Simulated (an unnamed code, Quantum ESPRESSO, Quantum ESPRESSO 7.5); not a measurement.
**W(100) under a row of overlayers**

Wanted: work-function changes of W(100) along a row of adsorbates.

Calculated with Quantum ESPRESSO 7.5; plane-wave DFT, PBE, GBRV ultrasoft pseudopotentials (geometry by the unnamed code with PAW datasets; geometry under PBE).

**What experiment says.**

For W (clean (100) face, which reconstructs), “Anisotropic work function of elemental crystals” (2019, arxiv:1902.07811) quotes earlier work: work function (clean (100) face, which reconstructs) 4.65 eV.

Report form: the programs' logs are mostly left out.

## (1) The structure

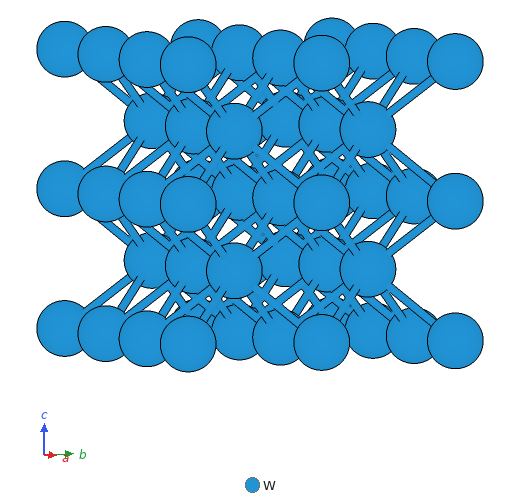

The starting structure, seen from the side, with the c axis up (tungsten blue). 3×2×1 cells are drawn. Some periodic images of atoms are drawn too.

The cell holds 5 atoms: 5 W. Its edges and angles: a = 3.160 Å, b = 3.160 Å, c = 22.320 Å, α = 90.0°, β = 90.0°, γ = 90.0°. It derives from W. Vacuum lies along c.

This is the clean slab. Each overlayer is one atom a surface cell, set on the hollow site and held there by symmetry.

## (2) Relaxation with the unnamed code, clean face

A relaxation in the unnamed code fixes the structure of this slab for the runs on it.

File input.yaml:

```yaml
crystal:
  lattice:
    - [3.16, 0.0, 0.0]
    - [0.0, 3.16, 0.0]
    - [0.0, 0.0, 22.32]
  atoms:
    - { symbol: W, position: [0.0, 0.0, 0.3584229391] }
    - { symbol: W, position: [0.5, 0.5, 0.4292114695] }
    - { symbol: W, position: [0.0, 0.0, 0.5] }
    - { symbol: W, position: [0.5, 0.5, 0.5707885305] }
    - { symbol: W, position: [0.0, 0.0, 0.6415770609] }
kpoints:
  mp_grid: { grid: [8, 8, 1] }
hamiltonian:
  xc: pbe
scf:
  occupations: { method: fermi_dirac, width: 0.1 }
  convergence: { dr2_threshold: 1.0e-08 }
efield:
  axis: 3
  dipole_correction: true
  ramp_position: 0.97
  ramp_width: 0.04
relax:
  f_tol: 0.01
  constraints: [{ sites: [0, 1, 2] }]
output:
  write_potential: true
  write_density: true
  volumetric_format: npy
```

Started as:

```bash
dft run input.yaml --threads 4 --pin off --max-ram 8192MiB --backend cpu --events-out ev --progress --plain --runs-dir out
```

Run time: 13 s. Hardware: 4 threads of Arm Neoverse V2, shared host; peak memory 0.54 GiB; 49 s of CPU time.

The steps of the relaxation:

```csv
step,energy less that of the first step (eV),largest force component (eV/Å)
1,0.0000,1.6397
2,0.0885,2.4132
3,-0.1183,0.1300
4,-0.1190,0.0130
5,-0.1190,0.0084
```

Relaxation step 2 was tried and not accepted.

Forces are held to the 8 operations that the run works with; a distortion that breaks them can't arise in this run.

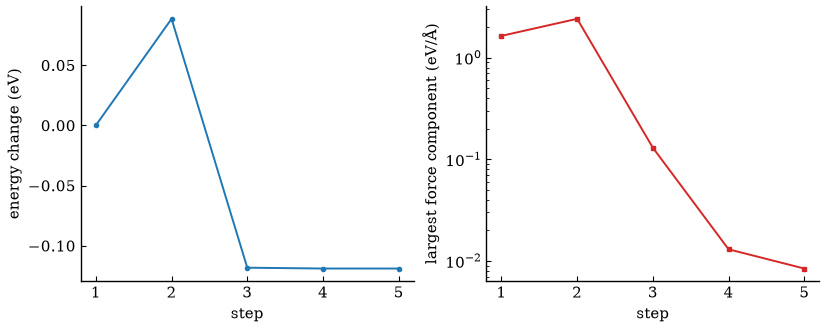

Energy and largest force along the relaxation.

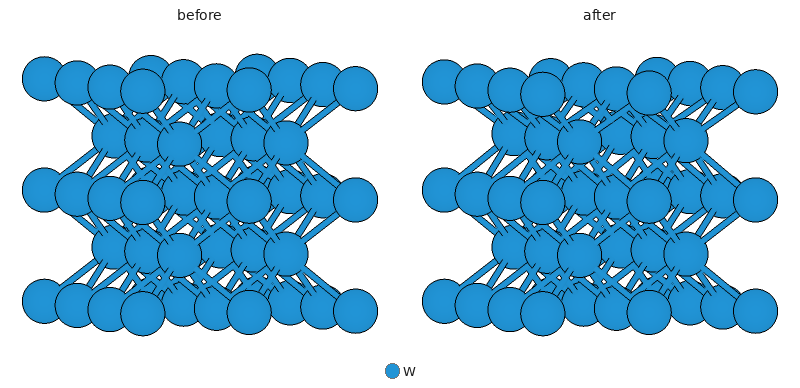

The structure before and after the relaxation, drawn at the same scale.

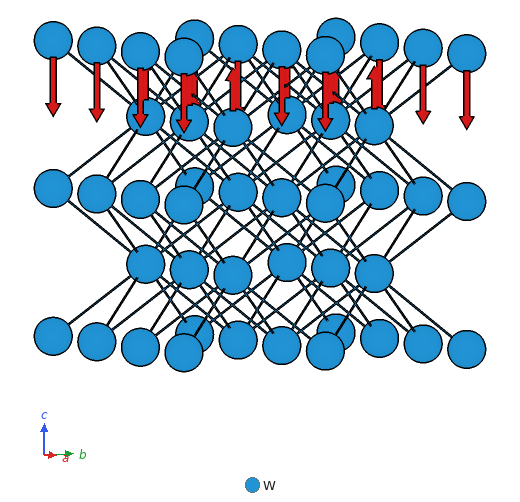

Displacements in the relaxation, exaggerated; the longest in the cell stands for 0.09 Å. 3×2×1 cells are drawn. Some periodic images of atoms are drawn too.

The atoms that moved most (Å):

```csv
atom,dx,dy,dz,length
W5,0.000,0.000,-0.088,0.088
W4,0.000,0.000,0.064,0.064
```

Final coordinates:

```xyz
5
Lattice="3.1600 0.0000 0.0000 0.0000 3.1600 0.0000 0.0000 0.0000 22.3200" Properties=species:S:1:pos:R:3
W     0.0000    0.0000    8.0000
W     1.5800    1.5800    9.5800
W     0.0000    0.0000   11.1600
W     1.5800    1.5800   12.8043
W     0.0000    0.0000   14.2323
```

The relaxation lowers the energy by 24 meV an atom. Held were the atoms numbered 1, 2 and 3; the forces quoted are those on the free ones.

Read from the output:

* free energy: -51919.0622 eV
* energy at zero smearing: -51918.9747 eV
* smearing term TS: 0.1749 eV
* Fermi energy: 5.420 eV
* symmetry operations: 8
* work function of the upper face: 4.129 eV
* work function of the lower face: 4.250 eV
* dipole along the normal: 0.006672 e·Å

## (3) SCF with pw.x, clean face

Open boundaries by another road: assume_isolated = 'esm' with bc1, the slab centred on z = 0.

Level of this step: plane-wave DFT, PBE, GBRV ultrasoft pseudopotentials (Quantum ESPRESSO 7.5).

File clean.esm.in:

```
&control
  prefix = 'clean.esm'
  outdir = './out'
  pseudo_dir = './pseudo'
  calculation = 'scf'
  tprnfor = .true.
/
&system
  ibrav = 0
  nat = 5
  ntyp = 1
  ecutwfc = 40
  ecutrho = 200
  occupations = 'smearing'
  smearing = 'mv'
  degauss = 0.02
  assume_isolated = 'esm'
  esm_bc = 'bc1'
/
&electrons
  conv_thr = 1e-07
  mixing_beta = 0.4
  electron_maxstep = 120
  mixing_mode = 'local-TF'
/
ATOMIC_SPECIES
  W   183.8400  w_pbe_v1.2.uspp.F.UPF
CELL_PARAMETERS angstrom
  3.16000000000000 0.00000000000000 0.00000000000000
  0.00000000000000 3.16000000000000 0.00000000000000
  0.00000000000000 0.00000000000000 22.32000000000000
ATOMIC_POSITIONS crystal
  W   0.000000000000 0.000000000000 -0.139612061118
  W   0.500000000000 0.500000000000 -0.068823530718
  W   0.000000000000 0.000000000000 0.001964999782
  W   0.500000000000 0.500000000000 0.075633152747
  W   -0.000000000000 0.000000000000 0.139612061118
K_POINTS automatic
  8 8 1 0 0 0
```

Started as:

```bash
OMP_NUM_THREADS=1 mpirun -n 4 pw.x -nk 4 -in clean.esm.in > clean.esm.out
```

This step gave:

```
free energy                                                    : -10820.7075 eV
Fermi energy                                                   : -4.189 eV
vacuum line at the lower end of the cell, over the Fermi level : 4.243 eV
vacuum line at the upper end of the cell, over the Fermi level : 4.136 eV
```

The potential energy, planar mean oscillates, so the rows of the table below give means over windows of 1 Å about each position, cut where the curve ends. Its maxima inside the range that stand out by 2 % of the span (Å: eV): -2.3: -8.02, -0.7: -8.53, 0.8: -7.78, 2.4: -10.1. Its minima: -3.0: -10.2, -1.5: -10.8, 0.0: -10.7, 1.7: -10.9, 3.0: -10.6.

Electrostatic potential energy of an electron; zero at the Fermi level. Table of potential energy, planar mean by z; means over each step:

```csv
z (Å),"potential energy, planar mean (eV)"
-11,4.24
-10,4.24
-9,4.24
-8,4.24
-7,4.23
-6,4.15
-5,3.40
-4,-2.25
-3,-9.43
-2,-9.19
-1,-9.38
0,-10.1
1,-8.64
2,-10.5
3,-10.0
4,-2.26
5,3.31
6,4.04
7,4.12
8,4.13
9,4.14
10,4.14
11,4.14
```

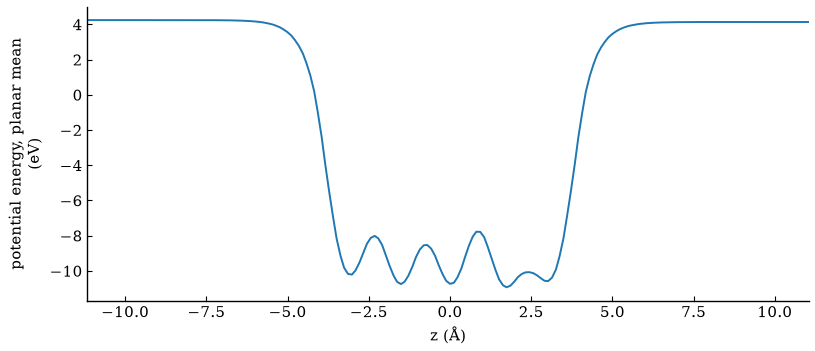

Potential energy, planar mean, plotted against z.

The vacuum levels are read from the outermost 0.7 Å of the cell on either side.

The run needed 29 iterations to bring the estimated error under 1e-07 Ry; the largest force on any atom, held or free, is 1.18 eV/Å.

Inside the slab this potential holds the local part of the pseudopotentials, which can be repulsive at the nuclei; only its value in the vacuum has a meaning of its own.

## (4) Projected density of states, clean face

Projections on atomic orbitals tell which layers and orbitals hold the states near the zero of energy.

File clean.pdos.in:

```
&projwfc
  prefix = 'clean.esm'
  outdir = './out'
  filpdos = 'clean.pdos'
  Emin = -12.189
  Emax = -0.189
  DeltaE = 0.1
  ngauss = 0
  degauss = 0.01
/
```

Started as:

```bash
OMP_NUM_THREADS=1 mpirun -n 4 projwfc.x -in clean.pdos.in > clean.pdos.out
```

Hardware: 4 MPI ranks.

This step gave:

* spilling of the projection: 9.00e-4

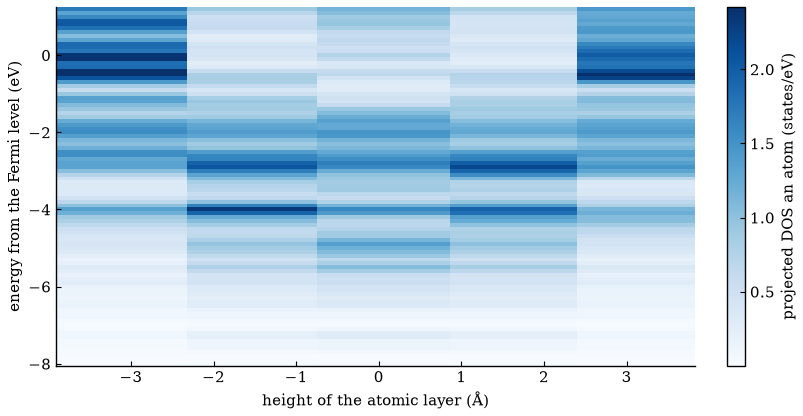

Projected DOS an atom over height of the atomic layer and energy from the Fermi level. Columns are the atomic layers from the bottom up.

The atomic orbitals miss 0.1 % of the occupied states; for empty states the projections can miss much more.

## (5) Relaxation with the unnamed code, Cu overlayer

Level of this step: plane-wave DFT, PBE, unnamed-code PAW (unnamed code).

System of this step: W(100), 5 layers, one monolayer of Cu on hollow sites. The cell holds 6 atoms: 5 W and 1 Cu. Its edges and angles: a = 3.160 Å, b = 3.160 Å, c = 25.320 Å, α = 90.0°, β = 90.0°, γ = 90.0°. It derives from W. Vacuum lies along c.

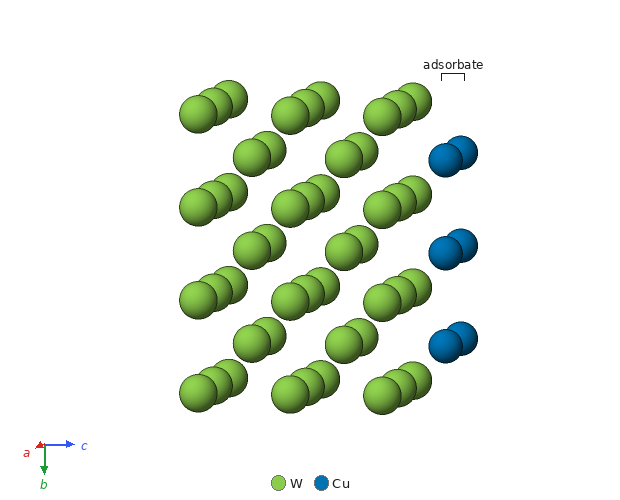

The cell of this step (tungsten green, copper blue). 2×3×1 cells are drawn. Some periodic images of atoms are drawn too.

input.yaml, the sections that differ from step 2:

```yaml
crystal:
  lattice:
    - [3.16, 0.0, 0.0]
    - [0.0, 3.16, 0.0]
    - [0.0, 0.0, 25.32]
  atoms:
    - { symbol: W, position: [0.0, 0.0, 0.3278041074] }
    - { symbol: W, position: [0.5, 0.5, 0.3902053712] }
    - { symbol: W, position: [0.0, 0.0, 0.4526066351] }
    - { symbol: W, position: [0.5, 0.5, 0.5150078989] }
    - { symbol: W, position: [0.0, 0.0, 0.5774091627] }
    - { symbol: Cu, position: [0.5, 0.5, 0.6528715117] }
# kpoints, hamiltonian, scf, efield, relax, output: as in step 2
```

Started as:

```bash
dft run input.yaml --threads 4 --pin off --max-ram 8192MiB --backend cpu --events-out ev --progress --plain --runs-dir out
```

The job ended after 23 s (4 threads; peak memory 0.69 GiB; 89 s of CPU time).

Step by step:

```csv
step,energy less that of the first step (eV),largest force component (eV/Å)
1,0.0000,1.3497
2,-0.2655,0.8194
3,-0.3799,0.3078
4,-0.4023,0.0518
5,-0.4029,0.0083
```

The atoms that moved most (Å):

```csv
atom,dx,dy,dz,length
Cu6,0.000,0.000,-0.515,0.515
W4,0.000,0.000,0.021,0.021
W5,0.000,0.000,-0.018,0.018
```

The relaxed structure:

```cif
data_structure
_symmetry_space_group_name_H-M 'P 1'
_symmetry_Int_Tables_number 1
_cell_length_a 3.1600
_cell_length_b 3.1600
_cell_length_c 25.3200
_cell_angle_alpha 90.000
_cell_angle_beta 90.000
_cell_angle_gamma 90.000
_cell_volume 252.84
loop_
_atom_site_label
_atom_site_type_symbol
_atom_site_fract_x
_atom_site_fract_y
_atom_site_fract_z
_atom_site_occupancy
W1 W 0.00000 0.00000 0.32780 1
W2 W 0.50000 0.50000 0.39021 1
W3 W 0.00000 0.00000 0.45261 1
W4 W 0.50000 0.50000 0.51585 1
W5 W 0.00000 0.00000 0.57671 1
Cu6 Cu 0.50000 0.50000 0.63254 1
```

The relaxation lowers the energy by 67 meV an atom. Held were the atoms numbered 1, 2 and 3; the forces quoted are those on the free ones.

Numbers from this step:

| Item | Value |
| --- | --- |
| free energy | -58544.7989 eV |
| energy at zero smearing | -58544.7015 eV |
| smearing term TS | 0.1949 eV |
| Fermi energy | 5.039 eV |
| work function of the upper face | 4.750 eV |
| work function of the lower face | 4.218 eV |
| dipole along the normal | -0.02934 e·Å |

## (6) Self-consistent run, Cu overlayer

Level of this step: plane-wave DFT, PBE, GBRV ultrasoft pseudopotentials (Quantum ESPRESSO 7.5).

File Cu.esm.in:

```
&control
  prefix = 'Cu.esm'
  outdir = './out'
  pseudo_dir = './pseudo'
  calculation = 'scf'
  tprnfor = .true.
/
&system
  ibrav = 0
  nat = 6
  ntyp = 2
  ecutwfc = 40
  ecutrho = 200
  occupations = 'smearing'
  smearing = 'mv'
  degauss = 0.02
  assume_isolated = 'esm'
  esm_bc = 'bc1'
/
&electrons
  conv_thr = 1e-07
  mixing_beta = 0.4
  electron_maxstep = 120
  mixing_mode = 'local-TF'
/
ATOMIC_SPECIES
  W   183.8400  w_pbe_v1.2.uspp.F.UPF
  Cu  63.5460  cu_pbe_v1.2.uspp.F.UPF
CELL_PARAMETERS angstrom
  3.16000000000000 0.00000000000000 0.00000000000000
  0.00000000000000 3.16000000000000 0.00000000000000
  0.00000000000000 0.00000000000000 25.32000000000000
ATOMIC_POSITIONS crystal
  W   0.000000000000 0.000000000000 -0.152366072791
  W   0.500000000000 0.500000000000 -0.089964808991
  W   0.000000000000 0.000000000000 -0.027563545091
  W   0.500000000000 0.500000000000 0.035678931696
  W   -0.000000000000 0.000000000000 0.096535799234
  Cu  0.500000000000 0.500000000000 0.152366072791
K_POINTS automatic
  8 8 1 0 0 0
```

Started as:

```bash
OMP_NUM_THREADS=1 mpirun -n 4 pw.x -nk 4 -in Cu.esm.in > Cu.esm.out
```

The run ended without convergence. The estimated SCF accuracy went from 1.14e+03 Ry in the first cycle kept to 8.28e-06 Ry at best and 8.28e-06 Ry in the last.

More iterations help only where the error still falls; otherwise the mixing, the start or the set-up has to change.

## (7) Relaxation with the unnamed code, Ag overlayer

Level of this step: plane-wave DFT, PBE, unnamed-code PAW (unnamed code).

System of this step: W(100), 5 layers, one monolayer of Ag on hollow sites. The cell holds 6 atoms: 5 W and 1 Ag. Its edges and angles: a = 3.160 Å, b = 3.160 Å, c = 25.320 Å, α = 90.0°, β = 90.0°, γ = 90.0°. It derives from W. Vacuum lies along c.

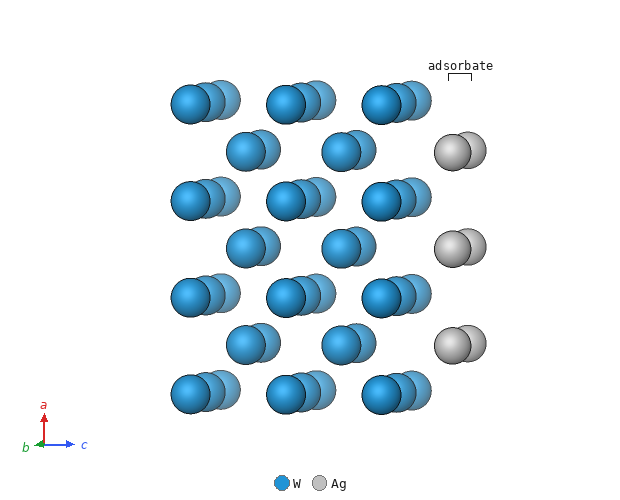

The cell of this step (tungsten blue, silver light grey). 3×2×1 cells are drawn. Some periodic images of atoms are drawn too.

input.yaml, as its differences from the input of step 5:

```diff
@@ -11,3 +11,3 @@
     - { symbol: W, position: [0.0, 0.0, 0.5774091627] }
-    - { symbol: Cu, position: [0.5, 0.5, 0.6528715117] }
+    - { symbol: Ag, position: [0.5, 0.5, 0.6605551078] }
 kpoints:
```

Started as:

```bash
dft run input.yaml --threads 4 --pin off --max-ram 8192MiB --backend cpu --events-out ev --progress --plain --runs-dir out
```

Wall time 21 s (4 threads); peak memory 0.69 GiB.

The steps of the relaxation:

```csv
step,energy less that of the first step (eV),largest force component (eV/Å)
1,0.0000,0.7319
2,-0.0685,0.8569
3,-0.0919,0.2485
4,-0.0967,0.0333
5,-0.0968,0.0023
```

The atoms that moved most (Å):

```csv
atom,dx,dy,dz,length
Ag6,0.000,0.000,-0.249,0.249
W5,0.000,0.000,-0.035,0.035
W4,0.000,0.000,0.021,0.021
```

The relaxation lowers the energy by 16 meV an atom. Held were the atoms numbered 1, 2 and 3; the forces quoted are those on the free ones.

Numbers from this step:

```
free energy                     : -59510.2323 eV
energy at zero smearing         : -59510.1402 eV
smearing term TS                : 0.1841 eV
Fermi energy                    : 5.661 eV
work function of the upper face : 4.316 eV
work function of the lower face : 4.236 eV
dipole along the normal         : -0.004419 e·Å
```

## (8) Self-consistent run, Ag overlayer

Level of this step: plane-wave DFT, PBE, GBRV ultrasoft pseudopotentials (Quantum ESPRESSO 7.5).

File Ag.esm.in:

```
&control
  prefix = 'Ag.esm'
  outdir = './out'
  pseudo_dir = './pseudo'
  calculation = 'scf'
  tprnfor = .true.
/
&system
  ibrav = 0
  nat = 6
  ntyp = 2
  ecutwfc = 40
  ecutrho = 200
  occupations = 'smearing'
  smearing = 'mv'
  degauss = 0.02
  assume_isolated = 'esm'
  esm_bc = 'bc1'
/
&electrons
  conv_thr = 1e-07
  mixing_beta = 0.4
  electron_maxstep = 120
  mixing_mode = 'local-TF'
/
ATOMIC_SPECIES
  W   183.8400  w_pbe_v1.2.uspp.F.UPF
  Ag  107.8682  ag_pbe_v1.4.uspp.F.UPF
CELL_PARAMETERS angstrom
  3.16000000000000 0.00000000000000 0.00000000000000
  0.00000000000000 3.16000000000000 0.00000000000000
  0.00000000000000 0.00000000000000 25.32000000000000
ATOMIC_POSITIONS crystal
  W   0.000000000000 0.000000000000 -0.161458262689
  W   0.500000000000 0.500000000000 -0.099056998889
  W   0.000000000000 0.000000000000 -0.036655734989
  W   0.500000000000 0.500000000000 0.026568376015
  W   -0.000000000000 0.000000000000 0.086775633352
  Ag  0.500000000000 0.500000000000 0.161458262689
K_POINTS automatic
  8 8 1 0 0 0
```

Started as:

```bash
OMP_NUM_THREADS=1 mpirun -n 4 pw.x -nk 4 -in Ag.esm.in > Ag.esm.out
```

Read from the output:

| Item | Value |
| --- | --- |
| free energy | -14843.4578 eV |
| Fermi energy | -4.276 eV |
| vacuum line at the lower end of the cell, over the Fermi level | 4.229 eV |
| vacuum line at the upper end of the cell, over the Fermi level | 4.323 eV |

The potential energy, planar mean oscillates, so the rows of the table below give means over windows of 1.58 Å about each position, cut where the curve ends. Its maxima inside the range that stand out by 2 % of the span (Å: eV): -3.3: -7.99, -1.8: -8.55, -0.1: -8.22, 1.4: -8.85, 3.2: -3.06. Its minima: -4.0: -10.2, -2.5: -10.7, -0.9: -10.8, 0.7: -10.7, 2.1: -10.5, 4.1: -15.4.

Electrostatic potential energy of an electron; zero at the Fermi level. The potential energy, planar mean by z; means over each step:

```csv
z (Å),"potential energy, planar mean (eV)"
-11.87,4.23
-10.29,4.23
-8.71,4.23
-7.13,4.14
-5.55,1.56
-3.97,-8.59
-2.39,-9.54
-0.81,-9.58
0.77,-9.64
2.35,-8.30
3.93,-9.02
5.51,2.63
7.09,4.29
8.67,4.32
10.25,4.32
11.83,4.32
```

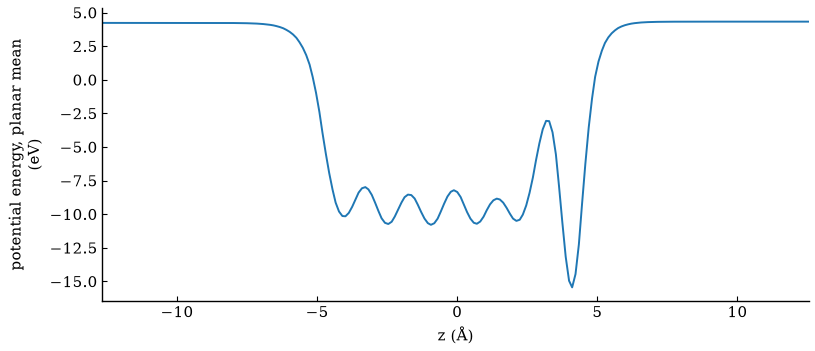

Potential energy, planar mean against z.

The covered face stands at 4.32 eV against 4.14 eV when clean.

Inside the slab this potential holds the local part of the pseudopotentials, which can be repulsive at the nuclei; only its value in the vacuum has a meaning of its own.

## (9) Projections on atomic orbitals, Ag overlayer

File Ag.pdos.in:

```
&projwfc
  prefix = 'Ag.esm'
  outdir = './out'
  filpdos = 'Ag.pdos'
  Emin = -12.276
  Emax = -0.276
  DeltaE = 0.1
  ngauss = 0
  degauss = 0.01
/
```

Started as:

```bash
OMP_NUM_THREADS=1 mpirun -n 4 projwfc.x -in Ag.pdos.in > Ag.pdos.out
```

Numbers from this step:

```
spilling of the projection : 7.00e-4
```

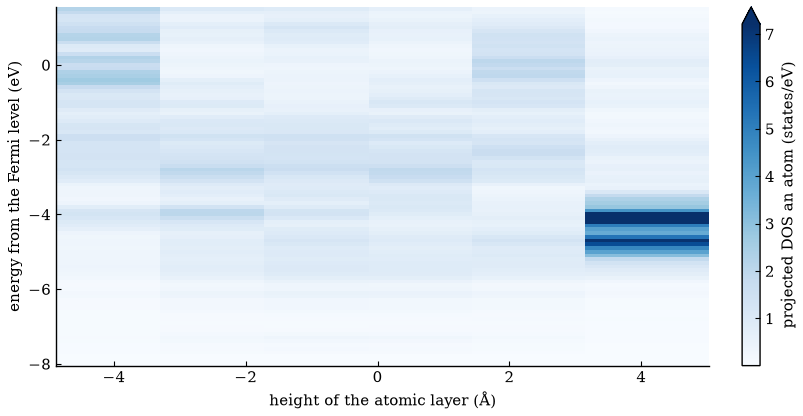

Projected DOS an atom over height of the atomic layer and energy from the Fermi level. Columns are the atomic layers from the bottom up.

The atomic orbitals miss 0.1 % of the occupied states; for empty states the projections can miss much more.

(Part 1 of 2 ends here.)

[Logs are printed without paths, hosts, clocks, repeated set-up lines and the standing remarks that a program may print on its own settings, such as how far it seeks lower states.]

[Hosts, paths, dates, database ids (printed as entryN), source tags and the programs' standing remarks are cut or masked in the printed files.]

[Maps of the electrostatic potential energy from the unnamed code leave out the sawtooth potential of an applied field or a dipole correction, so their vacuum need not be flat; planar profiles and work functions include it.]
